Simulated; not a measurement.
## Si₂H₇Cl₃O: single-point calculation

- system: Si₂H₇Cl₃O
- method: RKS PBE0-D4/def2-TZVPP

The geometry is the product side of a reaction. The reaction was set up to form Si1–Cl7, H6–O9 and Si2–H8 and to break Si1–Si2, H6–Cl7 and H8–O9 (atoms counted from 1 in the order of the input); sticks are drawn by distance alone. The geometry comes from this level: PBE0-D4/def2-TZVP.

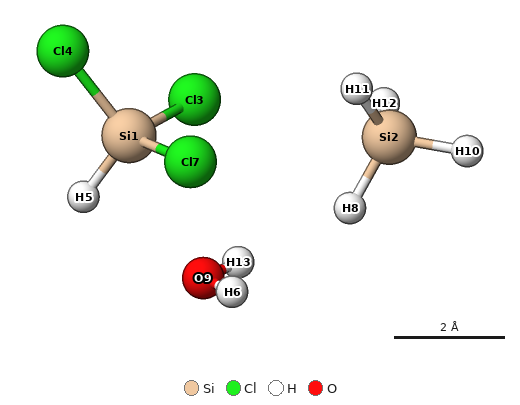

Fig. 1: The input geometry (ball-and-stick view, seen at a tilt; atoms are numbered from 1 in the order of the input). Bond lengths as drawn: Cl–Si 2.04 Å, H–O 0.96 Å and H–Si 1.46 to 1.49 Å.

## Input
```yaml
crystal:
  periodic: [false, false, false]
  atoms:
    - {symbol: Si, position_ang: [-2.280709, -0.260115, 0.565012]}
    - {symbol: Si, position_ang: [1.909443, 0.730728, -1.560766]}
    - {symbol: Cl, position_ang: [-1.257188, -1.220320, -0.914641]}
    - {symbol: Cl, position_ang: [-4.168367, 0.081040, -0.125142]}
    - {symbol: H, position_ang: [-2.365465, -1.075380, 1.776863]}
    - {symbol: H, position_ang: [0.735424, -0.214616, 2.207440]}
    - {symbol: Cl, position_ang: [-1.427597, 1.552879, 0.933586]}
    - {symbol: H, position_ang: [1.917847, 0.320705, -0.131878]}
    - {symbol: O, position_ang: [0.325255, -1.061177, 2.012251]}
    - {symbol: H, position_ang: [3.180257, 1.438520, -1.859752]}
    - {symbol: H, position_ang: [0.758875, 1.631255, -1.808598]}
    - {symbol: H, position_ang: [1.804885, -0.480861, -2.411192]}
    - {symbol: H, position_ang: [0.867340, -1.442556, 1.316717]}
basis:
  gaussian: {orbitals: def2-TZVPP}
hamiltonian: {xc: pbe0, dispersion: d4}
output: {orbitals: {seedname: orbitals}}
```

Run on 4 CPU threads and a GPU, shared host.

Run as:
```bash
dft run in.yaml --threads 4 --pin off --events-out ev --progress --plain --max-ram 66560MiB --backend cuda --devices 0, --max-vram 37GiB
```

## What the program printed
```
Functional definition: PBE0
  name "PBE0"
  cite "Adamo & Barone, J. Chem. Phys. 110, 6158 (1999) doi:10.1063/1.478522"
  cite "Perdew, Burke & Ernzerhof, Phys. Rev. Lett. 77, 3865 (1996) doi:10.1103/PhysRevLett.77.3865"
  parent pbe
  parameter a = 0.25
  parameter kappa = 0.804
  parameter beta = 0.06672455060314922
  exchange = (1 - a)*pbe_x(kappa = kappa, mu = beta*pi^2/3) + a*exact_x
  correlation = pbe_c(beta = beta)
2121 factors; their error is unknown
mean field evaluation 1: about -55465.0905 eV, gradient 5.2e1 eV
mean field evaluation 2: about -55459.8547 eV, gradient 7.5e1 eV
mean field evaluation 4: about -55469.4944 eV, gradient 1.9e0 eV
mean field evaluation 8: about -55469.4979 eV, gradient 2.0e-1 eV
mean field evaluation 16: about -55469.6311 eV, gradient 1.8e-4 eV
mean field -55469.63107040 eV, -2038.4713431708 hartree, gradient 5.2e-5 eV, S^2 0.000000; 0 other end points of the search recorded, 0 dependent functions left out
reference -55469.63111155 eV, -2038.4713446832 hartree; 47, 47 occupied and 292, 292 virtual orbitals, 2121 factors
Total energy: -55469.96321779 eV, -2038.4835493623 hartree
```

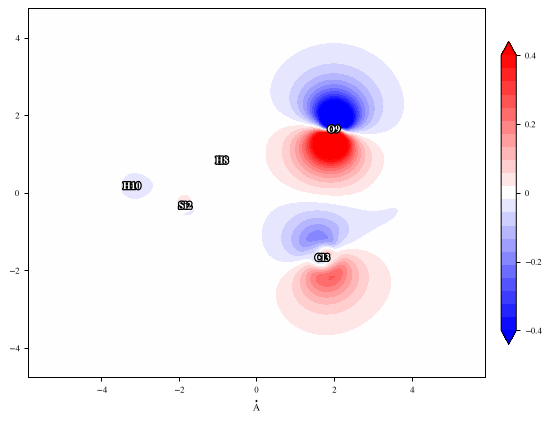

Fig. 2: One frontier orbital on the plane of atoms H8, Si2 and H10 (values in Å⁻³ᐟ²; the overall sign is arbitrary). The HOMO, at −9.11 eV.

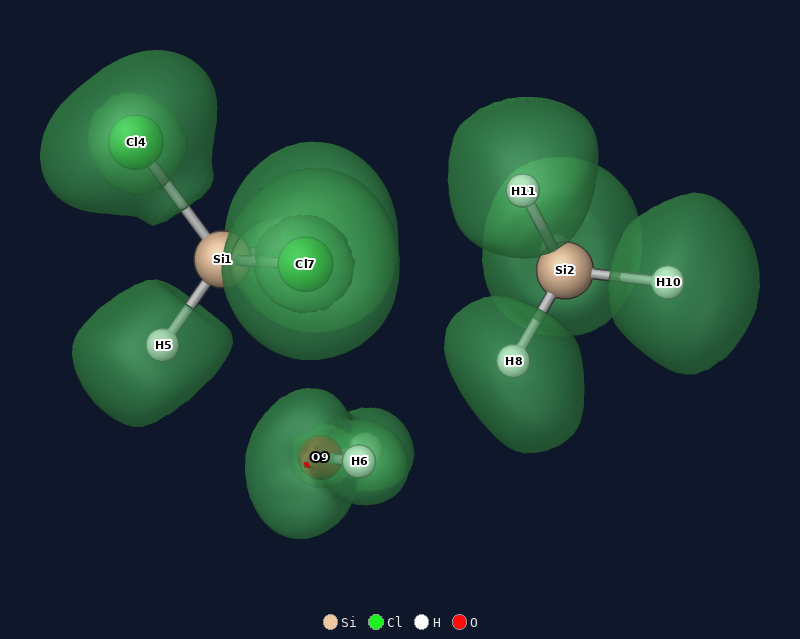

Fig. 3: Isosurface of the ELF at 0.75 (green), seen face on. Core shells and regions of very low density are left out. Along the contacts the grid gives the following. Si1···O9 (3.09 Å): the ELF is only about 0.05 between them; a non-bonded, intermolecular contact.

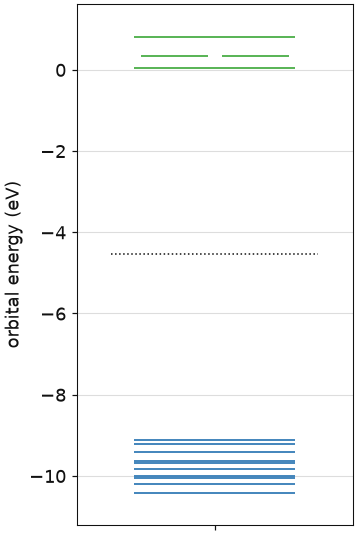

Fig. 4: Orbital energies near the frontier; the dotted line parts filled from empty levels, and levels within 0.02 eV of each other stand side by side. Highest filled −9.11 eV, lowest empty 0.05 eV, 9.16 eV apart.

## Results in brief

| quantity | value |
| --- | --- |
| outcome | converged |
| total energy | −55469.9632 eV |
| mean-field energy | −55469.6311 eV |
| dispersion energy | −0.3321 eV |
| SCF solution under orbital rotations | stable |
| HOMO | −9.11 eV |
| LUMO | 0.05 eV |
| wall time | 6 s (CPU time 4.8 s) |
| peak memory | 0.86 GiB |

Hardware: one NVIDIA H100 GPU, with 4 threads of AMD EPYC 7R13. The machine and GPU were shared with other jobs. The program was a development build.
